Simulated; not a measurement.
**Geometry relaxation of SiC20 (part 1 of 3)**

System: SiC20 (slab, 21 atoms in the cell).
Method: DFT PBE, scalar-relativistic, plane waves, PAW, PAW set soft_1, spin-polarised.

The structure derives from an entry of the Crystallography Open Database. The input holds or restrains some coordinates. Forces given for the steps count only the free coordinates. Figures and captions count atoms from 1; the log counts them from 0 in places.

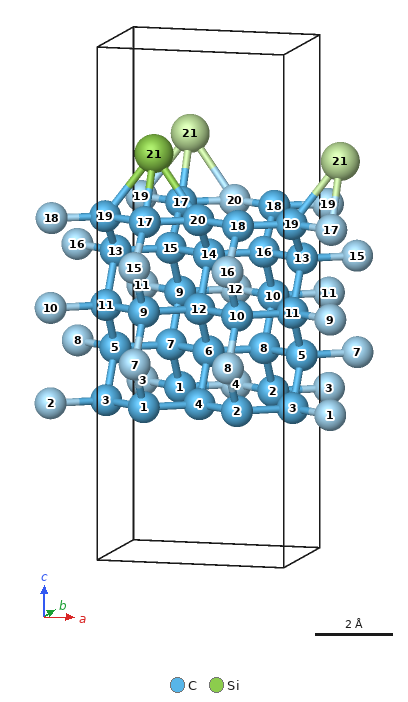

Figure 1. The starting structure (ball-and-stick view of the cell of the calculation, with the vacuum cut short, seen slightly off an axis; neighbours outside the cell are drawn fainter; atoms are numbered from 1 in the order of the input). An atom can appear more than once, as a periodic image. Near neighbours in the periodic cell (some may lie outside the picture): C has 3 C at 1.44 to 1.55 Å; C has 4 C at 1.48 to 1.60 Å; C has 3 C at 1.44 to 1.48 Å and 1 Si at 1.90 to 2.11 Å; Si has 3 C at 1.90 to 2.11 Å.

### Input
```yaml
crystal:
  lattice:
    - [5.0509324483, 0.0, 0.0]
    - [0.0, 3.5715485855, 0.0]
    - [0.0, 0.0, 20.379041219]
  atoms:
    - { symbol: C, position: [0.25, 0.0, 0.1962800878] }
    - { symbol: C, position: [0.75, 0.0, 0.1962800878] }
    - { symbol: C, position: [0.0, 0.25, 0.1962800878] }
    - { symbol: C, position: [0.5, 0.25, 0.1962800878] }
    - { symbol: C, position: [0.0, 0.5, 0.2582424293] }
    - { symbol: C, position: [0.5, 0.5, 0.2582424293] }
    - { symbol: C, position: [0.25, 0.75, 0.2582424293] }
    - { symbol: C, position: [0.75, 0.75, 0.2582424293] }
    - { symbol: C, position: [0.25, 0.00246402, 0.319914916] }
    - { symbol: C, position: [0.75, 0.00246402, 0.319914916] }
    - { symbol: C, position: [0.0, 0.24753598, 0.319914916] }
    - { symbol: C, position: [0.5, 0.24753598, 0.319914916] }
    - { symbol: C, position: [0.0, 0.5097084338, 0.3835991965] }
    - { symbol: C, position: [0.5, 0.5097084338, 0.3835991965] }
    - { symbol: C, position: [0.25, 0.7402915662, 0.3835991965] }
    - { symbol: C, position: [0.75, 0.7402915662, 0.3835991965] }
    - { symbol: C, position: [0.25, 0.0294931932, 0.4356947475] }
    - { symbol: C, position: [0.75, 0.0294931932, 0.4356947475] }
    - { symbol: C, position: [0.0, 0.2205068068, 0.4356947475] }
    - { symbol: C, position: [0.5, 0.2205068068, 0.4356947475] }
    - { symbol: Si, position: [0.25, 0.2794931932, 0.5179925576], spin: 2.0 }
basis:
  ecutwfc: 420
kpoints:
  mp_grid: { grid: [5, 8, 1] }
hamiltonian:
  xc: pbe
  pseudopotentials: { kind: paw, paw: { folder: soft_1 } }
scf:
  occupations: { method: gaussian, width: 0.05 }
output:
  forces: true
  eigenvalues: true
  populations: true
  write_density: true
  write_potential: true
  elf: true
  volumetric_format: npy
magnetization:
  spin_polarized: true
relax:
  adjacent_minimum: "off"
  f_tol: 0.025
  max_steps: 16
  constraints:
    - { sites: [0, 1, 2, 3, 4, 5, 6, 7, 8, 9, 10, 11, 12, 13, 14, 15, 16, 17, 18, 19] }
    - { sites: [20], fix: xy }
efield:
  axis: 3
  dipole_correction: true
  ramp_width: 0.04
```

Hardware: 2 threads of Arm Neoverse V1, 24 GiB of memory available, shared host.

Launch command:
```bash
dft run input.yaml --threads 2 --pin off --max-ram 6144MiB --backend cpu --events-out ev --progress --plain --runs-dir out
```

### Output
```
Engine: dft, aarch64-unknown-linux-gnu
Pseudopotentials: kind: paw
Pseudopotential: C, paw, valence charge 4, recommended cutoff 420 eV (normal), [file]
Pseudopotential: Si, paw, valence charge 4, recommended cutoff 420 eV (normal), [file]
Functional definition: PBE
  parameter kappa = 0.804
  parameter beta = 0.06672455060314922
  exchange = pbe_x(kappa = kappa, mu = beta*pi^2/3)
  correlation = pbe_c(beta = beta)
Crystal: 21 atoms, lattice volume = 367.631 Å³
Basis set: ecut = 420 eV, 7175 PW (Γ), exchange–correlation on 72×48×288 points (8 copies of the dense FFT grid, shifted against one another)
Bands: 64, of which v1, the nominal top of the filled ones, is band 42 counted from 1 (41 counted from 0)
Symmetry: 2 space group operations
k-points: 15 of 40 (time reversal used)
Non-local potential: C, projectors of the file, l = 0: 2, l = 1: 2, l = 2: 1
Non-local potential: Si, projectors of the file, l = 0: 2, l = 1: 2, l = 2: 1
PAW form: soft (Blöchl's): semilocal exchange-correlation on the pseudo side does not see the compensation charge
PAW one-centre angular grid: C, 110 points (default); XC on 64 Gauss nodes
PAW one-centre angular grid: Si, 110 points (default); XC on 64 Gauss nodes
Initial density: superposition of atomic densities (neutral atoms: chi_scale 0, normalization atom)
Starting moments: Σ|m| = 2 μB on 1 of 21 sites
Initial wavefunctions: pseudopotential atomic-orbital guess
Functional: x = pbe(κ = 0.804, μ = 0.2195149727645171), c = pbe(β = 0.06672455060314922)
SCF iter   1: F=—  HF=-5645.608995 eV  |F-HF|=—  |Δ(HF+E_count)|=         —  Δρ=4.22e-2 (↑4.22e-2 ↓3.99e-2)  dr2=3.68e1  dr2_m=1.93e-1  M=0.588 μB ∫|m|=0.763 μB  β_m=0.30  ethr=3.10e-3  p=-0.000 e·Å  D=-1.48e-7 V/Å  ΔV_dip=0.00 eV  dr2_dipole=5.62e0  V_vac-E_F(+/−)=8.09/8.09 eV  ⟨swp⟩=8.7  Hψ=11764  notcnv=0  defer=238
efield: sawtooth ramp at fractional position 0.8371 (placed from the atoms, in the widest stretch of the axis that holds none; the zero of the levels goes with the place), width 0.0400; the density the first Hamiltonian is built on has a dipole p = -0.000 e·Å; the dipole correction subtracts the counter field D = -1.48e-7 V/Å, which shifts the + side's vacuum level by +0.00 eV against the − side's; the planar-averaged density in the ramp window peaks in size at 2.7e-7 e/Å³
preconditioner: auto → LDOS  [metal: Δε(μ)=0.012 eV  Ē_g=15.579 eV  σ=0.050 eV  W_gap=0.13  n_scr=48 (ndim 8)  ℏωp=17.7 eV  f_vac=0.530  D(μ)=6.91/eV (n_scr^D=34)]
spin=Collinear: LDOS preconditioning applied to the charge; magnetization (m = ρ↑ − ρ↓) channel mixes plain (no charge-response kernel on spin).
SCF iter   2: F=—  HF=-5641.542999 eV  |F-HF|=—  |Δ(HF+E_count)|=    4.07e0  Δρ=2.91e-2 (↑2.91e-2 ↓2.70e-2)  dr2=1.95e1  dr2_m=1.35e-1  M=0.431 μB ∫|m|=0.636 μB  β_m=0.30  ethr=3.10e-3  p=-0.002 e·Å  D=-1.05e-3 V/Å  ΔV_dip=0.02 eV  dr2_dipole=2.86e0  V_vac-E_F(+/−)=7.66/7.64 eV  ⟨swp⟩=2.8  Hψ=3579  notcnv=0  defer=479  κ⁻¹=1.0e0(r=1)
SCF iter   3: F=—  HF=-5638.122052 eV  |F-HF|=—  |Δ(HF+E_count)|=    3.42e0  Δρ=1.04e-2 (↑1.04e-2 ↓7.79e-3)  dr2=2.82e0  dr2_m=8.48e-2  M=0.298 μB ∫|m|=0.547 μB  β_m=0.30  ethr=3.10e-3  p=0.020 e·Å  D=9.83e-3 V/Å  ΔV_dip=-0.20 eV  dr2_dipole=2.29e-1  V_vac-E_F(+/−)=6.19/6.39 eV  ⟨swp⟩=4.7  Hψ=3793  notcnv=0  defer=480  κ⁻¹=5.5e-3(r=2)
SCF iter   4: F=—  HF=-5637.927658 eV  |F-HF|=—  |Δ(HF+E_count)|=   1.94e-1  Δρ=7.60e-3 (↑7.60e-3 ↓6.29e-3)  dr2=6.16e-1  dr2_m=5.20e-2  M=0.269 μB ∫|m|=0.475 μB  β_m=0.30  ethr=3.10e-3  p=0.071 e·Å  D=3.48e-2 V/Å  ΔV_dip=-0.71 eV  dr2_dipole=8.09e-2  V_vac-E_F(+/−)=5.38/6.09 eV  ⟨swp⟩=3.4  Hψ=2576  notcnv=0  defer=493  κ⁻¹=3.4e-3(r=3)
SCF iter   5: F=—  HF=-5637.881775 eV  |F-HF|=—  |Δ(HF+E_count)|=   4.59e-2  Δρ=4.40e-3 (↑4.40e-3 ↓3.28e-3)  dr2=1.82e-1  dr2_m=3.22e-2  M=0.227 μB ∫|m|=0.427 μB  β_m=0.30  ethr=7.33e-4  p=0.092 e·Å  D=4.53e-2 V/Å  ΔV_dip=-0.92 eV  dr2_dipole=1.67e-2  V_vac-E_F(+/−)=5.23/6.15 eV  ⟨swp⟩=2.5  Hψ=2641  notcnv=0  defer=494  κ⁻¹=2.0e-3(r=4)
SCF iter   6: F=—  HF=-5637.898962 eV  |F-HF|=—  |Δ(HF+E_count)|=   1.72e-2  Δρ=2.83e-3 (↑2.83e-3 ↓2.40e-3)  dr2=2.54e-2  dr2_m=1.99e-2  M=0.201 μB ∫|m|=0.403 μB  β_m=0.30  ethr=2.16e-4  p=0.109 e·Å  D=5.37e-2 V/Å  ΔV_dip=-1.10 eV  dr2_dipole=2.29e-4  V_vac-E_F(+/−)=5.01/6.10 eV  ⟨swp⟩=4.0  Hψ=2689  notcnv=0  defer=494  κ⁻¹=2.3e-4(r=5)
SCF iter   7: F=—  HF=-5637.917709 eV  |F-HF|=—  |Δ(HF+E_count)|=   1.87e-2  Δρ=2.09e-3 (↑2.09e-3 ↓1.91e-3)  dr2=3.97e-3  dr2_m=1.28e-2  M=0.172 μB ∫|m|=0.405 μB  β_m=0.48  ethr=3.03e-5  p=0.110 e·Å  D=5.42e-2 V/Å  ΔV_dip=-1.10 eV  dr2_dipole=4.38e-5  V_vac-E_F(+/−)=4.95/6.05 eV  ⟨swp⟩=3.3  Hψ=3149  notcnv=0  defer=491
Mixer restart at iter 7: flushing history
spin-set hold released at iteration 7 (site moments contracting): the magnetisation degrees of freedom join the quasi-Newton model from the next iteration; the mixer history was flushed
SCF iter   8: F=—  HF=-5637.937196 eV  |F-HF|=—  |Δ(HF+E_count)|=   1.95e-2  Δρ=1.64e-3 (↑1.64e-3 ↓1.45e-3)  dr2=4.09e-3  dr2_m=7.58e-3  M=0.132 μB ∫|m|=0.432 μB  β_m=0.65  ethr=4.73e-6  p=0.110 e·Å  D=5.44e-2 V/Å  ΔV_dip=-1.11 eV  dr2_dipole=7.55e-4  V_vac-E_F(+/−)=4.94/6.05 eV  ⟨swp⟩=2.3  Hψ=2707  notcnv=0  defer=491
density mixer auto → msr1: a metal under ldos (density of states about μ 0.89 of a free-electron gas's, 48 screened modes)
SCF iter   9: F=—  HF=-5637.954784 eV  |F-HF|=—  |Δ(HF+E_count)|=   1.76e-2  Δρ=1.69e-3 (↑1.69e-3 ↓1.52e-3)  dr2=1.84e-3  dr2_m=8.58e-3  M=0.065 μB ∫|m|=0.562 μB  β_m=0.82  ethr=4.73e-6  p=0.110 e·Å  D=5.40e-2 V/Å  ΔV_dip=-1.10 eV  dr2_dipole=6.02e-4  V_vac-E_F(+/−)=4.94/6.04 eV  ⟨swp⟩=2.6  Hψ=2860  notcnv=0  defer=491
SCF iter  10: F=—  HF=-5637.976148 eV  |F-HF|=—  |Δ(HF+E_count)|=   2.14e-2  Δρ=2.55e-3 (↑2.21e-3 ↓2.55e-3)  dr2=1.34e-3  dr2_m=1.89e-2  M=-0.002 μB ∫|m|=0.822 μB  β_m=0.91  ethr=2.20e-6  p=0.109 e·Å  D=5.36e-2 V/Å  ΔV_dip=-1.09 eV  dr2_dipole=4.58e-6  V_vac-E_F(+/−)=4.94/6.03 eV  ⟨swp⟩=3.7  Hψ=3676  notcnv=0  defer=487
SCF iter  11: F=—  HF=-5638.020508 eV  |F-HF|=—  |Δ(HF+E_count)|=   4.44e-2  Δρ=3.50e-3 (↑3.18e-3 ↓3.50e-3)  dr2=1.30e-2  dr2_m=3.72e-2  M=-0.107 μB ∫|m|=1.201 μB  β_m=0.40  ethr=1.60e-6  p=0.108 e·Å  D=5.29e-2 V/Å  ΔV_dip=-1.08 eV  dr2_dipole=6.73e-3  V_vac-E_F(+/−)=4.94/6.01 eV  ⟨swp⟩=3.2  Hψ=3872  notcnv=0  defer=487  recentre
SCF iter  12: F=-5638.046882 eV  HF=-5638.020679 eV  |F-HF|=2.62e-2  |Δ(HF+E_count)|=   1.72e-4  Δρ=3.45e-3 (↑3.24e-3 ↓3.45e-3)  dr2=1.18e-2  dr2_m=3.73e-2  M=-0.107 μB ∫|m|=1.208 μB  β_m=0.98  ethr=1.60e-6  p=0.107 e·Å  D=5.29e-2 V/Å  ΔV_dip=-1.08 eV  dr2_dipole=6.16e-3  V_vac-E_F(+/−)=4.94/6.01 eV  ⟨swp⟩=1.2  Hψ=1651  notcnv=0  defer=486
SCF iter  13: F=-5638.063459 eV  HF=-5638.062905 eV  |F-HF|=5.54e-4  |Δ(HF+E_count)|=   4.22e-2  Δρ=3.68e-3 (↑3.55e-3 ↓3.68e-3)  dr2=3.37e-2  dr2_m=4.34e-2  M=-0.161 μB ∫|m|=1.454 μB  β_m=0.51  ethr=1.60e-6  p=0.106 e·Å  D=5.23e-2 V/Å  ΔV_dip=-1.06 eV  dr2_dipole=1.85e-2  V_vac-E_F(+/−)=4.93/6.00 eV  ⟨swp⟩=3.3  Hψ=3444  notcnv=0  defer=486
SCF iter  14: F=-5638.035461 eV  HF=-5638.003870 eV  |F-HF|=3.16e-2  |Δ(HF+E_count)|=   5.90e-2  Δρ=3.45e-3 (↑2.71e-3 ↓3.45e-3)  dr2=5.18e-3  dr2_m=3.16e-2  M=-0.065 μB ∫|m|=1.083 μB  β_m=0.71  ethr=1.60e-6  p=0.106 e·Å  D=5.24e-2 V/Å  ΔV_dip=-1.07 eV  dr2_dipole=7.34e-4  V_vac-E_F(+/−)=4.94/6.01 eV  ⟨swp⟩=3.4  Hψ=3780  notcnv=0  defer=486  recentre
SCF iter  15: F=-5638.146160 eV  HF=-5638.124821 eV  |F-HF|=2.13e-2  |Δ(HF+E_count)|=   1.21e-1  Δρ=3.74e-3 (↑3.74e-3 ↓3.52e-3)  dr2=2.26e-2  dr2_m=4.33e-2  M=-0.211 μB ∫|m|=1.863 μB  β_m=0.88  ethr=1.60e-6  p=0.096 e·Å  D=4.71e-2 V/Å  ΔV_dip=-0.96 eV  dr2_dipole=1.04e-2  V_vac-E_F(+/−)=4.96/5.92 eV  ⟨swp⟩=4.4  Hψ=5022  notcnv=0  defer=486
SCF iter  16: F=-5638.123567 eV  HF=-5638.086566 eV  |F-HF|=3.70e-2  |Δ(HF+E_count)|=   3.83e-2  Δρ=4.00e-3 (↑3.59e-3 ↓4.00e-3)  dr2=1.65e-2  dr2_m=4.71e-2  M=-0.183 μB ∫|m|=1.711 μB  β_m=0.80  ethr=1.60e-6  p=0.094 e·Å  D=4.65e-2 V/Å  ΔV_dip=-0.95 eV  dr2_dipole=4.70e-3  V_vac-E_F(+/−)=4.96/5.91 eV  ⟨swp⟩=3.3  Hψ=3906  notcnv=0  defer=487  recentre
SCF iter  17: F=-5638.235475 eV  HF=-5638.250129 eV  |F-HF|=1.47e-2  |Δ(HF+E_count)|=   1.64e-1  Δρ=2.18e-3 (↑2.18e-3 ↓1.93e-3)  dr2=2.25e-2  dr2_m=1.33e-2  M=-0.318 μB ∫|m|=2.592 μB  β_m=0.94  ethr=1.60e-6  p=0.082 e·Å  D=4.05e-2 V/Å  ΔV_dip=-0.82 eV  dr2_dipole=1.06e-2  V_vac-E_F(+/−)=4.99/5.82 eV  ⟨swp⟩=5.0  Hψ=5286  notcnv=0  defer=487
SCF iter  18: F=-5638.246061 eV  HF=-5638.258715 eV  |F-HF|=1.27e-2  |Δ(HF+E_count)|=   8.59e-3  Δρ=1.72e-3 (↑1.72e-3 ↓1.51e-3)  dr2=1.73e-2  dr2_m=7.93e-3  M=-0.312 μB ∫|m|=2.585 μB  β_m=0.94  ethr=1.60e-6  p=0.078 e·Å  D=3.82e-2 V/Å  ΔV_dip=-0.78 eV  dr2_dipole=7.38e-3  V_vac-E_F(+/−)=5.00/5.78 eV  ⟨swp⟩=3.0  Hψ=4295  notcnv=0  defer=488
SCF iter  19: F=-5638.248937 eV  HF=-5638.256122 eV  |F-HF|=7.18e-3  |Δ(HF+E_count)|=   2.59e-3  Δρ=1.72e-3 (↑1.72e-3 ↓1.46e-3)  dr2=1.28e-2  dr2_m=8.14e-3  M=-0.305 μB ∫|m|=2.551 μB  β_m=0.87  ethr=1.60e-6  p=0.077 e·Å  D=3.77e-2 V/Å  ΔV_dip=-0.77 eV  dr2_dipole=6.11e-3  V_vac-E_F(+/−)=5.00/5.77 eV  ⟨swp⟩=3.1  Hψ=3515  notcnv=0  defer=488
SCF iter  20: F=-5638.258700 eV  HF=-5638.274377 eV  |F-HF|=1.57e-2  |Δ(HF+E_count)|=   1.83e-2  Δρ=9.54e-4 (↑9.54e-4 ↓7.12e-4)  dr2=1.28e-2  dr2_m=2.07e-3  M=-0.321 μB ∫|m|=2.740 μB  β_m=0.94  ethr=1.60e-6  p=0.072 e·Å  D=3.53e-2 V/Å  ΔV_dip=-0.72 eV  dr2_dipole=6.47e-3  V_vac-E_F(+/−)=5.02/5.74 eV  ⟨swp⟩=3.0  Hψ=3678  notcnv=0  defer=488
SCF iter  21: F=-5638.260541 eV  HF=-5638.268261 eV  |F-HF|=7.72e-3  |Δ(HF+E_count)|=   6.12e-3  Δρ=1.28e-3 (↑1.28e-3 ↓9.84e-4)  dr2=9.42e-3  dr2_m=4.08e-3  M=-0.316 μB ∫|m|=2.667 μB  β_m=0.73  ethr=1.60e-6  p=0.073 e·Å  D=3.58e-2 V/Å  ΔV_dip=-0.73 eV  dr2_dipole=4.58e-3  V_vac-E_F(+/−)=5.01/5.74 eV  ⟨swp⟩=2.2  Hψ=2736  notcnv=0  defer=488
SCF iter  22: F=-5638.276992 eV  HF=-5638.278211 eV  |F-HF|=1.22e-3  |Δ(HF+E_count)|=   9.95e-3  Δρ=4.04e-4 (↑4.04e-4 ↓2.97e-4)  dr2=1.29e-3  dr2_m=3.74e-4  M=-0.325 μB ∫|m|=2.872 μB  β_m=0.90  ethr=1.60e-6  p=0.060 e·Å  D=2.96e-2 V/Å  ΔV_dip=-0.60 eV  dr2_dipole=5.49e-4  V_vac-E_F(+/−)=5.06/5.66 eV  ⟨swp⟩=3.1  Hψ=3843  notcnv=0  defer=488
SCF iter  23: F=-5638.278362 eV  HF=-5638.278386 eV  |F-HF|=2.42e-5  |Δ(HF+E_count)|=   1.75e-4  Δρ=3.06e-4 (↑3.06e-4 ↓2.43e-4)  dr2=2.89e-4  dr2_m=2.35e-4  M=-0.323 μB ∫|m|=2.923 μB  β_m=0.91  ethr=1.54e-6  p=0.056 e·Å  D=2.77e-2 V/Å  ΔV_dip=-0.56 eV  dr2_dipole=5.20e-5  V_vac-E_F(+/−)=5.07/5.63 eV  ⟨swp⟩=2.3  Hψ=3332  notcnv=0  defer=489
SCF iter  24: F=-5638.278874 eV  HF=-5638.278910 eV  |F-HF|=3.65e-5  |Δ(HF+E_count)|=   5.25e-4  Δρ=1.10e-4 (↑1.10e-4 ↓9.62e-5)  dr2=8.10e-5  dr2_m=2.68e-5  M=-0.320 μB ∫|m|=2.871 μB  β_m=0.89  ethr=3.44e-7  p=0.057 e·Å  D=2.80e-2 V/Å  ΔV_dip=-0.57 eV  dr2_dipole=7.53e-6  V_vac-E_F(+/−)=5.06/5.63 eV  ⟨swp⟩=3.2  Hψ=3769  notcnv=0  defer=489
SCF iter  25: F=-5638.278976 eV  HF=-5638.278973 eV  |F-HF|=2.49e-6  |Δ(HF+E_count)|=   6.30e-5  Δρ=5.07e-5 (↑5.07e-5 ↓4.61e-5)  dr2=8.73e-6  dr2_m=6.86e-6  M=-0.320 μB ∫|m|=2.874 μB  β_m=0.92  ethr=1.86e-8  p=0.057 e·Å  D=2.80e-2 V/Å  ΔV_dip=-0.57 eV  dr2_dipole=1.05e-9  V_vac-E_F(+/−)=5.06/5.63 eV  ⟨swp⟩=38.4  Hψ=30194  notcnv=0
SCF iter  26: F=-5638.278990 eV  HF=-5638.278992 eV  |F-HF|=1.67e-6  |Δ(HF+E_count)|=   1.87e-5  Δρ=3.38e-5 (↑3.38e-5 ↓2.72e-5)  dr2=4.71e-6  dr2_m=2.72e-6  M=-0.320 μB ∫|m|=2.875 μB  β_m=0.96  ethr=1.04e-8  p=0.057 e·Å  D=2.81e-2 V/Å  ΔV_dip=-0.57 eV  dr2_dipole=1.01e-6  V_vac-E_F(+/−)=5.06/5.63 eV  ⟨swp⟩=20.2  Hψ=19939  notcnv=0
SCF iter  27: F=-5638.279000 eV  HF=-5638.279001 eV  |F-HF|=6.74e-7  |Δ(HF+E_count)|=   8.71e-6  Δρ=1.63e-5 (↑1.57e-5 ↓1.63e-5)  dr2=1.75e-6  dr2_m=5.69e-7  M=-0.319 μB ∫|m|=2.871 μB  β_m=0.91  ethr=5.61e-9  p=0.057 e·Å  D=2.81e-2 V/Å  ΔV_dip=-0.57 eV  dr2_dipole=9.55e-9  V_vac-E_F(+/−)=5.06/5.63 eV  ⟨swp⟩=17.6  Hψ=18774  notcnv=0
SCF iter  28: F=-5638.279002 eV  HF=-5638.279002 eV  |F-HF|=4.76e-7  |Δ(HF+E_count)|=   1.49e-6  Δρ=8.98e-6 (↑6.48e-6 ↓8.98e-6)  dr2=7.38e-7  dr2_m=9.40e-8  M=-0.319 μB ∫|m|=2.870 μB  ethr=2.09e-9  p=0.057 e·Å  D=2.81e-2 V/Å  ΔV_dip=-0.57 eV  dr2_dipole=5.84e-8  V_vac-E_F(+/−)=5.05/5.63 eV  ⟨swp⟩=16.5  Hψ=17806  notcnv=0
at 3 of the mixer's solves, the last at iteration 16, it left a direction of its history that read negative out of its fit and stepped the other way along it
SCF 1 converged in 28 iterations: F = -5638.279002 eV  dr2 = 7.38e-7
  greatest PAW one-centre occupation: 0.720 electrons in one spin orbital (limit 2), on the Si atom at site 20 (counted from 0), in its partial waves of l = 0
relax step   1: F+E_penalty+E_count = -5638.27900181 eV  Δ(F+E_penalty+E_count) = +0.000e0 eV  max|allowed force component| = 1.078e0 eV/Å  Δτ_max = 0.0000 Å  (28 SCF iters, dr2 threshold 1.56e-5 eV, accepted)
Initial density: handed on by an earlier stage of this run
Starting moments: Σ|m| = 2 μB on 1 of 21 sites; this step starts from the density that it was given
Initial wavefunctions: those handed on with the density
iter 1 solved again at ethr=7.72e-6 eV; its pass at ethr=3.10e-3 eV (dr2=6.48e-3 eV) is discarded
```

Timing: the PBE relaxation behind this (21 atoms in its input) took 5.2 min of wall time on 2 threads of Arm Neoverse V1. The machine was shared with other jobs. The program was a development build.
